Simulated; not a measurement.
# CH8AlNSi: one molecule under many settings

Aim: run CH8AlNSi under a spread of inputs, and see what each costs and gives.

Method: the settings change from run to run; program: unnamed code, Gaussian basis.

### Step 1. The molecule

The structure was relaxed beforehand with PBE0-D4 in a triple-zeta def2 set.

12 atoms, charge 0, spin multiplicity 1.

Atoms are counted from 1 here; the program's logs count them from 0.

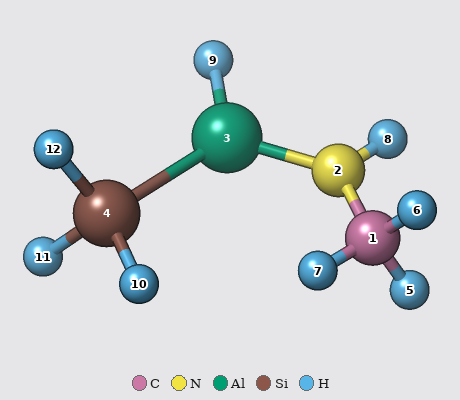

The geometry (carbon pink, nitrogen yellow, aluminium teal, silicon brown, hydrogen blue); atoms are numbered from 1 in the order of the file.

### Step 2. wB97X-V/6-31++G**

in.yaml

```yaml
crystal:
  periodic: [false, false, false]
  atoms:
    - {symbol: C, position_ang: [-0.858076, 1.710159, -0.093839]}
    - {symbol: N, position_ang: [-0.965601, 0.663037, 0.898691]}
    - {symbol: Al, position_ang: [-0.161134, -0.911599, 0.971766]}
    - {symbol: Si, position_ang: [1.394527, -1.531674, -0.819766]}
    - {symbol: H, position_ang: [-1.818562, 1.925231, -0.576794]}
    - {symbol: H, position_ang: [-0.482031, 2.648373, 0.330893]}
    - {symbol: H, position_ang: [-0.161358, 1.408268, -0.879340]}
    - {symbol: H, position_ang: [-1.605249, 0.913999, 1.639233]}
    - {symbol: H, position_ang: [-0.517100, -1.822857, 2.221986]}
    - {symbol: H, position_ang: [1.530777, -0.481626, -1.870297]}
    - {symbol: H, position_ang: [0.958805, -2.783156, -1.505844]}
    - {symbol: H, position_ang: [2.762001, -1.793356, -0.282688]}
basis:
  gaussian: {orbitals: "6-31++G**"}
hamiltonian: {xc: {name: wB97X-V}}
output: {forces: true}
```

Run with:

```console
> dft run in.yaml --threads 4 --pin off --events-out ev --progress --plain --max-ram 10444MiB
```

Log (excerpt; [...] marks lines left out):

```text
Functional definition: wB97X-V
  name "wB97X-V"
  cite "Mardirossian & Head-Gordon, Phys. Chem. Chem. Phys. 16, 9904 (2014) doi:10.1039/C3CP54374A"
  cite "Becke, J. Chem. Phys. 107, 8554 (1997) doi:10.1063/1.475007"
  cite "Vydrov & Van Voorhis, J. Chem. Phys. 133, 244103 (2010) doi:10.1063/1.3521275"
[...]
      + integral(e_c_pw_opposite_spin*poly(b97_u_opposite, cos0, cos1)) + vv10(b, c)
1170 factors; integrals over basis functions are off by at most 1.3e-3 eV
355 factors; integrals over basis functions are off by at most 2.3e-5 eV
[...]
mean field -17128.70327149 eV, -629.4682349751 hartree, gradient 1.8e-5 eV, S^2 0.000000; 0 other end points of the search recorded, 0 dependent functions left out
[...]
reference -17128.70326650 eV, -629.4682347919 hartree; 24, 24 occupied and 108, 108 virtual orbitals, 1170 factors
Total energy: -17128.70326650 eV, -629.4682347919 hartree
Atom 0 at    -0.858076     1.710159    -0.093839 Å, force     0.012215     0.287869    -0.247596 eV/Å
Atom 1 at    -0.965601     0.663037     0.898691 Å, force    -0.120357     0.013326     0.166322 eV/Å
Atom 2 at    -0.161134    -0.911599     0.971766 Å, force     0.195674    -0.370246     0.008194 eV/Å
Atom 3 at     1.394527    -1.531674    -0.819766 Å, force     0.015820    -0.027959    -0.000562 eV/Å
Atom 4 at    -1.818562     1.925231    -0.576794 Å, force    -0.102033     0.003421    -0.045257 eV/Å
Atom 5 at    -0.482031     2.648373     0.330893 Å, force     0.047229     0.084196     0.055824 eV/Å
Atom 6 at    -0.161358     1.408268    -0.879340 Å, force     0.083048    -0.031750    -0.096464 eV/Å
Atom 7 at    -1.605249     0.913999     1.639233 Å, force    -0.125947     0.044547     0.149581 eV/Å
Atom 8 at    -0.517100    -1.822857     2.221986 Å, force    -0.002031    -0.013892     0.013815 eV/Å
Atom 9 at     1.530777    -0.481626    -1.870297 Å, force    -0.004720     0.007323     0.001240 eV/Å
Atom 10 at     0.958805    -2.783156    -1.505844 Å, force    -0.000095     0.000932    -0.003170 eV/Å
Atom 11 at     2.762001    -1.793356    -0.282688 Å, force     0.001198     0.002233    -0.001927 eV/Å
Dipole moment:    -0.179957     0.244883     0.069175 e Å
```

Run time: 5 s. Hardware: 4 threads of Intel Xeon Platinum 8375C at 2.90GHz, shared host.

Largest force 0.419 eV/Å, dipole 1.50 D.

### Step 3. r2SCAN50/x2c-TZVPPall

Set apart from the defaults: unrestricted orbitals, atoms shaken by 0.08 Å, D4 dispersion, high accuracy.

in.yaml

```yaml
crystal:
  periodic: [false, false, false]
  atoms:
    - {symbol: C, position_ang: [-0.924929, 1.747258, -0.116957]}
    - {symbol: N, position_ang: [-0.922368, 0.511854, 0.925992]}
    - {symbol: Al, position_ang: [-0.134911, -0.768899, 0.986862]}
    - {symbol: Si, position_ang: [1.283687, -1.578349, -0.710944]}
    - {symbol: H, position_ang: [-1.715856, 1.904059, -0.567583]}
    - {symbol: H, position_ang: [-0.525557, 2.745197, 0.414594]}
    - {symbol: H, position_ang: [-0.036490, 1.558808, -0.947692]}
    - {symbol: H, position_ang: [-1.733917, 0.840395, 1.625062]}
    - {symbol: H, position_ang: [-0.456073, -1.862106, 2.078606]}
    - {symbol: H, position_ang: [1.518512, -0.558273, -1.788136]}
    - {symbol: H, position_ang: [0.899599, -2.889313, -1.459319]}
    - {symbol: H, position_ang: [2.681808, -1.802935, -0.232904]}
basis:
  gaussian: {orbitals: x2c-TZVPPall}
magnetization: {spin_polarized: true, initial_magnetization: 0}
hamiltonian: {xc: {name: r2SCAN50}, dispersion: d4}
accuracy: high
```

The command is unchanged.

Log (excerpt; [...] marks lines left out):

```text
Functional definition: r2SCAN50
  name "r2SCAN50"
  cite "Bursch, Neugebauer, Ehlert & Grimme, J. Chem. Phys. 156, 134105 (2022) doi:10.1063/5.0086040"
  cite "Furness, Kaplan, Ning, Perdew & Sun, J. Phys. Chem. Lett. 11, 8208 (2020) doi:10.1021/acs.jpclett.0c02405"
  cite "Furness, Kaplan, Ning, Perdew & Sun, J. Phys. Chem. Lett. 11, 9248 (2020) doi:10.1021/acs.jpclett.0c03077"
  parent r2scan
[...]
4596 factors; integrals over basis functions are off by at most 6.6e-8 eV
[...]
mean field -17156.16659867 eV, -630.4774936337 hartree, gradient 6.8e-8 eV, S^2 0.000000; 0 other end points of the search recorded, 0 dependent functions left out
reference -17156.16660106 eV, -630.4774937215 hartree; 24, 24 occupied and 234, 234 virtual orbitals, 4596 factors
Total energy: -17156.24345280 eV, -630.4803179709 hartree
Relativity: scalar
```

Run time: 22 s. Hardware: 4 threads of Intel Xeon Platinum 8375C at 2.90GHz, shared host; peak memory 2.4 GiB.

⟨S²⟩ 0.000.

### Step 4. RPBE/def2-SVP

Options: atoms shaken by 0.15 Å, finite nuclei, a point charge of 2.00 e beside it, D3(BJ) with three-body dispersion, relativity set to none.

in.yaml

```yaml
crystal:
  periodic: [false, false, false]
  atoms:
    - {symbol: C, position_ang: [-0.811156, 1.750456, 0.098549]}
    - {symbol: N, position_ang: [-1.293303, 0.557881, 0.990950]}
    - {symbol: Al, position_ang: [-0.095068, -0.700139, 0.960314]}
    - {symbol: Si, position_ang: [1.470909, -1.525411, -0.644167]}
    - {symbol: H, position_ang: [-1.912122, 1.821626, -0.641675]}
    - {symbol: H, position_ang: [-0.297023, 2.592183, 0.202799]}
    - {symbol: H, position_ang: [-0.125086, 1.639798, -0.930910]}
    - {symbol: H, position_ang: [-1.857523, 0.940150, 1.494769]}
    - {symbol: H, position_ang: [-0.546197, -1.753405, 2.417296]}
    - {symbol: H, position_ang: [1.651812, -0.527898, -1.821121]}
    - {symbol: H, position_ang: [1.119794, -2.807866, -1.637675]}
    - {symbol: H, position_ang: [2.434191, -1.637224, -0.213633]}
basis:
  gaussian: {orbitals: def2-SVP, nuclear_model: gaussian, point_charges: [{charge: 2.00, position_ang: [6.272, 0.002, -0.874]}]}
hamiltonian: {xc: {name: RPBE}, dispersion: d3bjatm, pseudopotentials: {relativity: none}}
output: {forces: true}
```

The command is unchanged.

Log (excerpt; [...] marks lines left out):

```text
Functional definition: RPBE
  name "RPBE"
  cite "Hammer, Hansen & Nørskov, Phys. Rev. B 59, 7413 (1999) doi:10.1103/PhysRevB.59.7413"
  cite "Perdew, Burke & Ernzerhof, Phys. Rev. Lett. 77, 3865 (1996) doi:10.1103/PhysRevLett.77.3865"
[...]
1183 factors; their error is unknown
[...]
mean field -17116.95642524 eV, -629.0365463378 hartree, gradient 3.7e-5 eV, S^2 0.000000; 0 other end points of the search recorded, 0 dependent functions left out
[...]
reference -17116.95646769 eV, -629.0365478978 hartree; 24, 24 occupied and 80, 80 virtual orbitals, 1183 factors
Total energy: -17118.33824144 eV, -629.0873271466 hartree
Atom 0 at    -0.811156     1.750456     0.098549 Å, force    -5.882322    -5.684450    -6.701798 eV/Å
Atom 1 at    -1.293303     0.557881     0.990950 Å, force    11.419532    -2.371613    -9.565979 eV/Å
Atom 2 at    -0.095068    -0.700139     0.960314 Å, force    -1.193949    -2.528577     2.636923 eV/Å
Atom 3 at     1.470909    -1.525411    -0.644167 Å, force   -19.389952     1.669630   -10.854004 eV/Å
Atom 4 at    -1.912122     1.821626    -0.641675 Å, force     2.958808     1.104943     2.008489 eV/Å
Atom 5 at    -0.297023     2.592183     0.202799 Å, force     1.662135     4.927918     2.946061 eV/Å
Atom 6 at    -0.125086     1.639798    -0.930910 Å, force    -1.060318    -1.838917     1.932755 eV/Å
Atom 7 at    -1.857523     0.940150     1.494769 Å, force    -9.317542     5.450022     8.534600 eV/Å
Atom 8 at    -0.546197    -1.753405     2.417296 Å, force     0.824873     0.704477    -1.397945 eV/Å
Atom 9 at     1.651812    -0.527898    -1.821121 Å, force     0.223073     0.037045     0.419415 eV/Å
Atom 10 at     1.119794    -2.807866    -1.637675 Å, force     0.252868     1.076901     1.407505 eV/Å
Atom 11 at     2.434191    -1.637224    -0.213633 Å, force    19.653658    -2.456068     8.671924 eV/Å
Dipole moment:    -0.435289     0.460809     0.052935 e Å
```

Run time: 0.85 s. Hardware: 4 threads of Intel Xeon Platinum 8375C at 2.90GHz, shared host.

Largest force 22.284 eV/Å, dipole 3.06 D.

### Step 5. wB97/6-31G*

Options: a grid of angular degree 47, finite nuclei.

in.yaml

```yaml
crystal:
  periodic: [false, false, false]
  atoms:
    - {symbol: C, position_ang: [-0.858076, 1.710159, -0.093839]}
    - {symbol: N, position_ang: [-0.965601, 0.663037, 0.898691]}
    - {symbol: Al, position_ang: [-0.161134, -0.911599, 0.971766]}
    - {symbol: Si, position_ang: [1.394527, -1.531674, -0.819766]}
    - {symbol: H, position_ang: [-1.818562, 1.925231, -0.576794]}
    - {symbol: H, position_ang: [-0.482031, 2.648373, 0.330893]}
    - {symbol: H, position_ang: [-0.161358, 1.408268, -0.879340]}
    - {symbol: H, position_ang: [-1.605249, 0.913999, 1.639233]}
    - {symbol: H, position_ang: [-0.517100, -1.822857, 2.221986]}
    - {symbol: H, position_ang: [1.530777, -0.481626, -1.870297]}
    - {symbol: H, position_ang: [0.958805, -2.783156, -1.505844]}
    - {symbol: H, position_ang: [2.762001, -1.793356, -0.282688]}
basis:
  gaussian: {orbitals: "6-31G*", final_grid: {core_spheres: 20, valence_spheres: 16, degree: 47}, nuclear_model: gaussian}
hamiltonian: {xc: {name: wB97}}
output: {forces: true}
```

Launched as before.

Log (excerpt; [...] marks lines left out):

```text
Functional definition: wB97
  name "wB97"
  cite "Chai & Head-Gordon, J. Chem. Phys. 128, 084106 (2008) doi:10.1063/1.2834918"
  cite "Becke, J. Chem. Phys. 107, 8554 (1997) doi:10.1063/1.475007"
[...]
  # The coefficients of nought are those of the uniform gas.
[...]
      + integral(e_c_pw_opposite_spin*poly(b97_u_opposite, 1, cos1, cos2, cos3, cos4))
1117 factors; their error is unknown
377 factors; integrals over basis functions are off by at most 1.4e-5 eV
[...]
mean field -17130.32078496 eV, -629.5276774987 hartree, gradient 5.8e-6 eV, S^2 0.000000; 0 other end points of the search recorded, 0 dependent functions left out
[...]
reference -17130.32077258 eV, -629.5276770440 hartree; 24, 24 occupied and 60, 60 virtual orbitals, 1117 factors
Total energy: -17130.32077258 eV, -629.5276770440 hartree
[...]
Atom 2 at    -0.161134    -0.911599     0.971766 Å, force     0.177764    -0.210979    -0.092482 eV/Å
Atom 3 at     1.394527    -1.531674    -0.819766 Å, force    -0.058399    -0.018298     0.101049 eV/Å
Atom 4 at    -1.818562     1.925231    -0.576794 Å, force    -0.124024     0.023169    -0.063529 eV/Å
Atom 5 at    -0.482031     2.648373     0.330893 Å, force     0.052270     0.118596     0.055881 eV/Å
Atom 6 at    -0.161358     1.408268    -0.879340 Å, force     0.115661    -0.059976    -0.121995 eV/Å
Atom 7 at    -1.605249     0.913999     1.639233 Å, force    -0.129915     0.062019     0.141567 eV/Å
Atom 8 at    -0.517100    -1.822857     2.221986 Å, force    -0.006365    -0.026466     0.030207 eV/Å
Atom 9 at     1.530777    -0.481626    -1.870297 Å, force    -0.002601     0.025570    -0.016629 eV/Å
Atom 10 at     0.958805    -2.783156    -1.505844 Å, force     0.001492    -0.011975    -0.019415 eV/Å
Atom 11 at     2.762001    -1.793356    -0.282688 Å, force     0.021484    -0.000375    -0.005443 eV/Å
Dipole moment:    -0.198646     0.260612     0.084141 e Å
```

Wall time 1.6 s (4 threads of Intel Xeon Platinum 8375C at 2.90GHz, shared host).

Largest force 0.291 eV/Å, dipole 1.63 D.

(Part 1 of 2 ends here.)
